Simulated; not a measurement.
# ZrSeS: trial inputs

Aim: change settings of a sound input for ZrSeS at random, sound and unsound, see how each run ends, and step back from each failure until it runs.

Method: DFT PBE, scalar-relativistic, plane waves, PAW for the reference; the trials change it, as their inputs show.

2 further runs of the same task are left out: 2 set aside as unsound or not needed.

## Step 1: Starting point

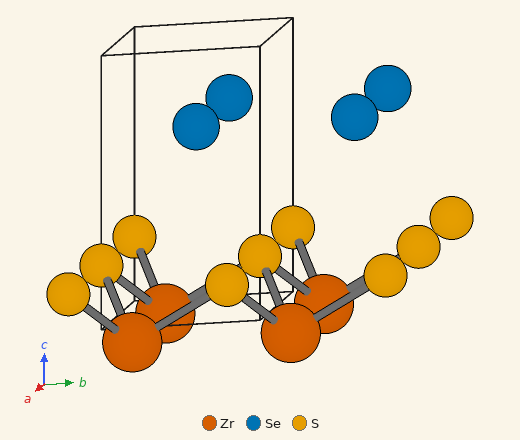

The starting structure, seen slightly off an axis (zirconium orange, selenium blue, sulfur amber). 2×2×1 cells are drawn. Atoms on the faces are drawn again on the opposite ones.

As a file:

```
Zr Se S
1.0
     3.75002    0.00000    0.00000
    -1.87501    3.24762    0.00000
     0.00000    0.00000    6.23482
Zr Se S
1 1 1
Direct
  0.66667 0.33333 0.01251
  0.33333 0.66667 0.75338
  0.00000 0.00000 0.23411
```

Source of the structure: the Materials Project (structure only). It is taken as it stands there.

## Step 2: The reference input

File input.yaml:

```yaml
crystal:
  lattice:
    - [3.7500238339, 0.0, 0.0]
    - [-1.8750119169, 3.2476159049, 0.0]
    - [0.0, 0.0, 6.2348208942]
  atoms:
    - { symbol: Zr, position: [0.66666667, 0.33333333, 0.01250955] }
    - { symbol: Se, position: [0.33333333, 0.66666667, 0.75337843] }
    - { symbol: S, position: [0.0, 0.0, 0.23411203] }
basis:
  ecutwfc: 420
kpoints:
  mp_grid: { grid: [6, 6, 4] }
hamiltonian:
  xc: pbe
scf:
  occupations: { method: gaussian, width: 0.1 }
output:
  forces: true
  stress: true
  eigenvalues: true
```

Its results, from an earlier run: -3519.7806 eV/atom at zero smearing, pressure 0.57 GPa, largest force 0.116 eV/Å, gap on the mesh 0.68 eV, in 7 SCF cycles and 8.2 s.

These settings were drawn at random to show what each does; none of the numbers is a converged property of the crystal. Energies are extrapolated to zero smearing. Many trials also carry a cap on SCF cycles, which stays when other changes are undone.

## Step 3: Trial 1

File input.yaml:

```yaml
crystal:
  lattice:
    - [3.7500238339, 0.0, 0.0]
    - [-1.8750119169, 3.2476159049, 0.0]
    - [0.0, 0.0, 6.2348208942]
  atoms:
    - { symbol: Zr, position: [0.6666666667, 0.3333333333, 0.01250955] }
    - { symbol: Se, position: [0.3333333333, 0.6666666667, 0.75337843] }
    - { symbol: S, position: [0.0, 0.0, 0.23411203] }
basis: {}
kpoints:
  mp_grid: { grid: [6, 6, 4] }
hamiltonian:
  xc: pbe
scf:
  occupations: { method: gaussian, width: 0.1 }
output:
  forces: true
  stress: true
  eigenvalues: true
```

Run with:

```console
dft run input.yaml --threads 1 --pin off --max-ram 1331MiB --backend cpu --events-out ev --progress --plain --runs-dir out
```

Log (excerpt; [...] marks lines left out):

```text
Warning: RAYON_NUM_THREADS=1 ignored (pool sized by the plan → 1); use --threads N
[...]
Pseudopotentials: kind: paw
Pseudopotential: Zr, paw, valence charge 12, recommended cutoff 420 eV (normal), Zr.paw
Pseudopotential: Se, paw, valence charge 16, recommended cutoff 420 eV (normal), Se.paw
Pseudopotential: S, paw, valence charge 6, recommended cutoff 420 eV (normal), S.paw
Functional definition: PBE
[...]
Crystal: 3 atoms, lattice volume = 75.932 Å³
Basis set: ecut = 420 eV, 1521 PW (Γ), exchange–correlation on 54×54×90 points (8 copies of the dense FFT grid, shifted against one another)
Bands: 21, of which v1, the nominal top of the filled ones, is band 17 counted from 1 (16 counted from 0)
Symmetry: 6 space group operations
Space group: P3m1 (ITA 156), of the structure as read, at distance tolerance 4.2e-5 Å
k-points: 24 of 144 (time reversal used)
[...]
SCF iter   1: F=—  HF=-10559.342343 eV  |F-HF|=—  |Δ(HF+E_count)|=         —  Δρ=1.38e-3  dr2=2.27e-3  ethr=1.77e-3  ⟨swp⟩=5.2  Hψ=2319  notcnv=0
[...]
SCF iter   7: F=-10559.341791 eV  HF=-10559.341791 eV  |F-HF|=1.23e-8  |Δ(HF+E_count)|=   8.62e-8  Δρ=3.28e-6  dr2=1.31e-8  ethr=2.94e-10  ⟨swp⟩=4.0  Hψ=1685  notcnv=0
[...]
SCF converged after 7 iterations
Free energy (F): -10559.341791 eV
[...]
E sigma→0 (E₀):  -10559.341791 eV
Entropy (-TS):   -0.000000 eV (-0.000 meV/atom)
Fermi energy:    7.721511 eV
[...]
--- Forces (eV/Å), atoms counted from 1 ---
  atom   1  Zr     0.00000000    -0.00000000     0.09775927
  atom   2  Se    -0.00000000     0.00000000    -0.11587295
  atom   3  S      0.00000000    -0.00000000     0.01810164
[...]
--- Stress (GPa, compression-positive) ---
        0.266253      -0.000000      -0.000000
       -0.000000       0.266253       0.000000
       -0.000000       0.000000       1.184080
  P = ⅓ Tr σ = 0.5722 GPa (5.722 kbar)
--- Band table (eV; the first three rows and the last of 24) ---
  k-point 0: bands = ["-41.9204", "-39.1544", "-39.1544", "-39.1478", "-39.1478", "-39.1444", "-19.9687", "-19.8443", "-19.8443", "-5.5128", "-4.2687", "2.9629", "4.4957", "4.4957", "7.1737", "7.3854", "7.3854", "8.6440", "8.6440", "9.3464", "12.0000"]
[...]
```

It took 8.7 s on 1 thread of an x86-64 CPU, shared host; peak memory 0.39 GiB.

The run converges in 7 SCF iterations on 24 irreducible k-points: the reference's energy to 0.01 meV per atom, pressure 0.57 GPa, largest force 0.116 eV/Å, gap between the k-points 0.68 eV.

## Step 4: Trial 2

File input.yaml:

```yaml
crystal:
  lattice:
    - [3.7500238339, 0.0, 0.0]
    - [-1.8750119169, 3.2476159049, 0.0]
    - [0.0, 0.0, 6.2348208942]
  atoms:
    - { symbol: Zr, position: [0.6666666667, 0.3333333333, 0.01250955] }
    - { symbol: Se, position: [0.3333333333, 0.6666666667, 0.75337843] }
    - { symbol: S, position: [0.0, 0.0, 0.23411203] }
  symmetry: { detect: false }
basis:
  ecutwfc: 420
  ecutrho_ratio: 6
kpoints:
  mp_grid: { kspacing: 0.85 }
hamiltonian:
  xc: rpbe
  dispersion: d3bj
scf:
  occupations: { method: gaussian, width: 0.1 }
output:
  forces: true
  stress: true
  eigenvalues: true
```

Run with:

```console
dft run input.yaml --threads 1 --pin off --max-ram 1331MiB --backend cpu --events-out ev --progress --plain --runs-dir out
```

Log (excerpt; [...] marks lines left out):

```text
[...]
SCF converged after 8 iterations
Free energy (F): -10580.598052 eV
[...]
E sigma→0 (E₀):  -10580.598052 eV
Fermi energy:    7.946113 eV
[...]
--- Forces (eV/Å), atoms counted from 1 ---
  atom   1  Zr     0.00000003     0.00000035    -0.16379148
  atom   2  Se    -0.00000009    -0.00000009     0.68845031
  atom   3  S      0.00000000    -0.00000010    -0.52459053
[...]
--- Stress (GPa, compression-positive) ---
      -10.535858      -0.000000       0.000000
       -0.000000     -10.535857       0.000000
        0.000000       0.000000      -6.937511
  P = ⅓ Tr σ = -9.3364 GPa (-93.364 kbar)
--- Band table (eV; the first three rows and the last of 10) ---
  k-point 0: bands = ["-41.9312", "-38.8865", "-38.8864", "-38.8864", "-38.8701", "-38.8701", "-19.9965", "-19.8334", "-19.8334", "-5.3539", "-4.1084", "3.1110", "4.5956", "4.5956", "7.3039", "7.5237", "7.5237", "8.7477", "8.7477", "9.4545", "12.0989"]
[...]
```

It took 5.9 s on 1 thread of an x86-64 CPU, shared host; peak memory 0.38 GiB.

The run converges in 8 SCF iterations on 10 irreducible k-points: pressure -9.34 GPa, largest force 0.688 eV/Å, gap between the k-points 0.86 eV. Forces of this functional on these PAW sets can be off by 10 %.

## Step 5: Trial 3

File input.yaml:

```yaml
crystal:
  lattice:
    - [3.7500238339, 0.0, 0.0]
    - [-1.8750119169, 3.2476159049, 0.0]
    - [0.0, 0.0, 6.2348208942]
  atoms:
    - { symbol: Zr, position: [0.6666666667, 0.3333333333, 0.01250955] }
    - { symbol: Se, position: [0.3333333333, 0.6666666667, 0.75337843] }
    - { symbol: S, position: [0.0, 0.0, 0.23411203] }
total_charge: 2
basis:
  ecutwfc: 420
kpoints:
  mp_grid: { grid: [6, 6, 4] }
hamiltonian:
  xc: revpbe
scf:
  occupations: { method: gaussian, width: 0.1 }
output:
  forces: true
  stress: true
  eigenvalues: true
```

Run with:

```console
dft run input.yaml --threads 1 --pin off --max-ram 1331MiB --backend cpu --events-out ev --progress --plain --runs-dir out
```

Log (excerpt; [...] marks lines left out):

```text
Warning: RAYON_NUM_THREADS=1 ignored (pool sized by the plan → 1); use --threads N
[...]
Pseudopotentials: kind: paw
Pseudopotential: Zr, paw, valence charge 12, recommended cutoff 420 eV (normal), Zr.paw
Pseudopotential: Se, paw, valence charge 16, recommended cutoff 420 eV (normal), Se.paw
Pseudopotential: S, paw, valence charge 6, recommended cutoff 420 eV (normal), S.paw
Functional definition: revPBE
[...]
Crystal: 3 atoms, lattice volume = 75.932 Å³
Basis set: ecut = 420 eV, 1521 PW (Γ), exchange–correlation on 54×54×90 points (8 copies of the dense FFT grid, shifted against one another)
Bands: 20, of which v1, the nominal top of the filled ones, is band 16 counted from 1 (15 counted from 0)
Symmetry: 6 space group operations
Space group: P3m1 (ITA 156), of the structure as read, at distance tolerance 4.2e-5 Å
k-points: 24 of 144 (time reversal used)
[...]
SCF iter   9: F=-10583.930375 eV  HF=-10583.930375 eV  |F-HF|=2.02e-8  |Δ(HF+E_count)|=   1.07e-6  Δρ=8.89e-6  dr2=5.80e-8  ethr=3.13e-10  ⟨swp⟩=4.8  Hψ=2695  notcnv=0
[...]
SCF converged after 9 iterations
Free energy (F): -10583.930375 eV
[...]
E sigma→0 (E₀):  -10583.920166 eV
Entropy (-TS):   -0.020417 eV (-6.806 meV/atom)
Fermi energy:    5.869304 eV
[...]
--- Forces (eV/Å), atoms counted from 1 ---
  atom   1  Zr     0.00000000    -0.00000000     0.94036750
  atom   2  Se    -0.00000000     0.00000000    -1.40314368
  atom   3  S      0.00000000    -0.00000000     0.46274905
[...]
--- Stress (GPa, compression-positive) ---
       10.732278      -0.000000      -0.000000
       -0.000000      10.732278       0.000000
       -0.000000       0.000000       6.198514
  P = ⅓ Tr σ = 9.2210 GPa (92.210 kbar)
--- Band table (eV; the first three rows and the last of 24) ---
  k-point 0: bands = ["-42.1139", "-40.8010", "-40.7929", "-40.7929", "-40.7523", "-40.7523", "-20.1345", "-20.0213", "-20.0213", "-5.9957", "-4.7717", "3.0371", "4.2955", "4.2955", "6.7630", "6.8865", "6.8865", "8.7499", "8.7499", "9.5194"]
[...]
```

Run time: 12 s. Hardware: 1 thread of an x86-64 CPU, shared host; peak memory 0.4 GiB.

The run converges in 9 SCF iterations on 24 irreducible k-points: pressure 9.22 GPa (with the neutralising background of the charged cell), largest force 1.403 eV/Å, no gap on the mesh. Forces of this functional on these PAW sets can be off by 10 %.

## Step 6: Trial 4

File input.yaml:

```yaml
crystal:
  lattice:
    - [3.7500238339, 0.0, 0.0]
    - [-1.8750119169, 3.2476159049, 0.0]
    - [0.0, 0.0, 6.2348208942]
  atoms:
    - { symbol: Zr, position: [0.8746666667, 0.9413333333, 0.11650955] }
    - { symbol: Se, position: [0.5413333333, 1.2746666667, 0.85737843] }
    - { symbol: S, position: [0.208, 0.608, 0.33811203] }
basis:
  ecutwfc: -300
kpoints:
  mp_grid: { grid: [6, 6, 4] }
hamiltonian:
  xc: pbe
scf:
  occupations: { method: gaussian, width: 0.1 }
  mixing: { algorithm: msr1 }
  initial_density: { chi_scale: 0, normalization: atom }
  max_iter: 95
output:
  forces: true
  stress: true
  eigenvalues: true
```

Run with:

```console
dft run input.yaml --threads 1 --pin off --max-ram 1331MiB --backend cpu --events-out ev --progress --plain --runs-dir out
```

Log:

```text
Error: invalid value for `basis.ecutwfc`: must be finite and > 0; got -300 eV
```

It took 0.71 s on 1 thread, shared host; peak memory 0.08 GiB.

The program refuses the input.

## Step 7: Trial 4, with the wavefunction cutoff set back

Edit input.yaml of step 6 so:

```diff
@@ -10,3 +10,3 @@
 basis:
-  ecutwfc: -300
+  ecutwfc: 420
 kpoints:
```

Run with:

```console
dft run input.yaml --threads 1 --pin off --max-ram 1331MiB --backend cpu --events-out ev --progress --plain --runs-dir out
```

Log (excerpt; [...] marks lines left out):

```text
[...]
SCF converged after 9 iterations
Free energy (F): -10559.341791 eV
[...]
E sigma→0 (E₀):  -10559.341791 eV
Entropy (-TS):   -0.000000 eV (-0.000 meV/atom)
Fermi energy:    7.721513 eV
[...]
--- Forces (eV/Å), atoms counted from 1 ---
  atom   1  Zr     0.00000000    -0.00000000     0.09776723
  atom   2  Se    -0.00000000     0.00000000    -0.11583308
  atom   3  S      0.00000000    -0.00000000     0.01808092
[...]
--- Stress (GPa, compression-positive) ---
        0.265786      -0.000000      -0.000000
       -0.000000       0.265786       0.000000
       -0.000000       0.000000       1.183786
  P = ⅓ Tr σ = 0.5718 GPa (5.718 kbar)
--- Band table (eV; the first three rows and the last of 24) ---
  k-point 0: bands = ["-41.9205", "-39.1546", "-39.1546", "-39.1480", "-39.1480", "-39.1445", "-19.9688", "-19.8443", "-19.8443", "-5.5127", "-4.2687", "2.9630", "4.4957", "4.4957", "7.1737", "7.3855", "7.3855", "8.6439", "8.6439", "9.3464", "12.0000"]
[...]
```

Wall time 11 s (1 thread of an x86-64 CPU, shared host); peak memory 0.37 GiB.

The run converges in 9 SCF iterations on 24 irreducible k-points: the reference's energy to 0.01 meV per atom, pressure 0.57 GPa, largest force 0.116 eV/Å, gap between the k-points 0.68 eV.

[end of part 1 of 2]
